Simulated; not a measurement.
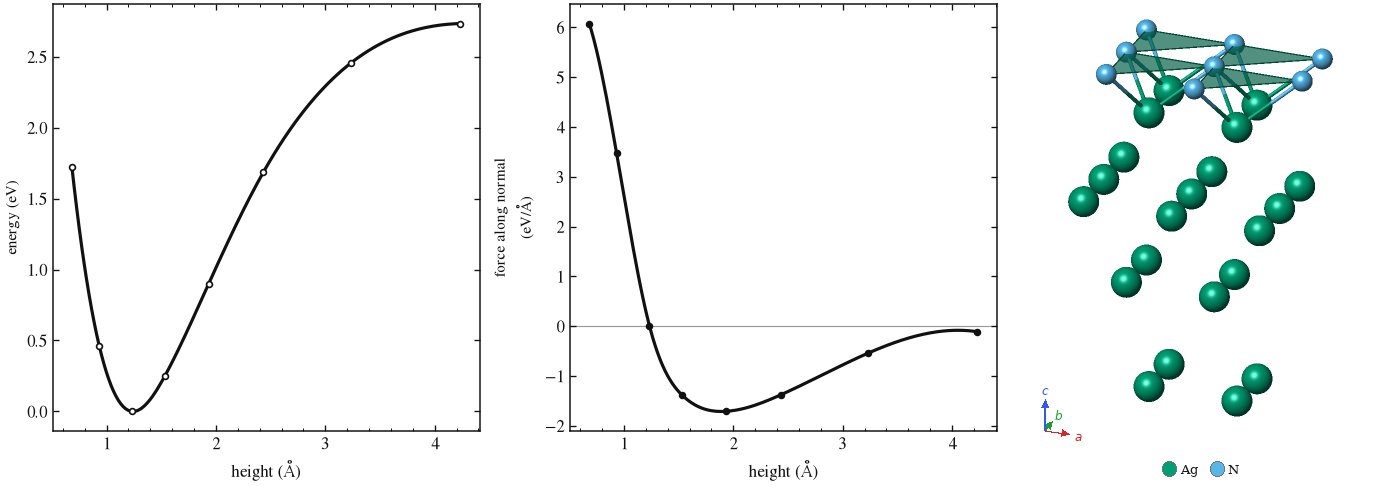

**Figure.** Energy and force along normal against height for N lifted off a slab of content Ag₄. The slab (repeated in the plane, vacuum cut away) is drawn beside the plot.

The energy is 1.722 eV at height 0.683 Å and 2.734 eV at 4.233 Å; the lowest computed point is at height 1.233 Å (0.000 eV), and no other minimum shows. The force along normal goes from 6.078 eV/Å at height 0.683 Å to −0.113 eV/Å at 4.233 Å, not monotonically, with a low of −1.711 eV/Å at 1.933 Å, and changes sign near 1.23 Å.

Method: energy and normal force of an adatom against its height over the highest atom of the given rigid slab, above the lowest point of a coarse grid of places, energies count from that point, plane waves with PAW datasets, Γ-centred k mesh. Level: PBEsol, no spin polarisation.

wave cutoff 420 eV; k mesh 12×12×1; occupations Gaussian; smearing width 0.1 eV; boundary dipole corrected; adsorbate N.

Structure:
```yaml
crystal:
  lattice:
    - [2.86690, 0.00000, 0.00000]
    - [-1.43350, 2.48280, 0.00000]
    - [0.00000, 0.00000, 26.02250]
  atoms:
    - { symbol: Ag, position: [0.66667, 0.33333, 0.32664] }
    - { symbol: Ag, position: [0.33333, 0.66667, 0.41659] }
    - { symbol: Ag, position: [0.00000, 0.00000, 0.50517] }
    - { symbol: Ag, position: [0.66667, 0.33333, 0.59422] }
    - { symbol: N, position: [0.33333, 0.66667, 0.64161] }
```

Keep in mind: no spin polarisation, a magnetic state may lie lower; without spin the lifted atom lies too high; xc potential rough in thin density.

Input of one of the runs behind the figure:
```
crystal:
  lattice:
    - [2.8669036825, 0.0, 0.0]
    - [-1.4334518412, 2.4828114192, 0.0]
    - [0.0, 0.0, 26.0224511637]
  atoms:
    - { symbol: Ag, position: [0.6666666667, 0.3333333333, 0.3266410203] }
    - { symbol: Ag, position: [0.3333333333, 0.6666666667, 0.4165947699] }
    - { symbol: Ag, position: [0.0, 0.0, 0.5051670356] }
    - { symbol: Ag, position: [0.6666666667, 0.3333333333, 0.594215438] }
    - { symbol: "N", position: [1.3333333333, 0.6666666667, 0.6685060539] }
basis:
  ecutwfc: 420
kpoints:
  mp_grid: { grid: [12, 12, 1] }
hamiltonian:
  xc: pbesol
scf:
  occupations: { method: gaussian, width: 0.1 }
output:
  forces: true
  stress: true
  eigenvalues: true
  write_density: true
  write_potential: true
  elf: true
  volumetric_format: npy
efield:
  axis: 3
  dipole_correction: true
  ramp_width: 0.04
```

Command:
```bash
dft run input.yaml --threads 2 --pin off --max-ram 5120MiB --backend cpu --events-out ev --progress --plain --runs-dir out
```

Wall time of the runs with 5 atoms in the input: PBEsol single point (7 runs), 5.6 to 7.8 s each; PBEsol relaxation, 24 s. They ran on 2 threads of Intel Xeon Platinum 8488C (Sapphire Rapids). Each time covers all that its run computed. The hosts were shared, and the program was a development build.
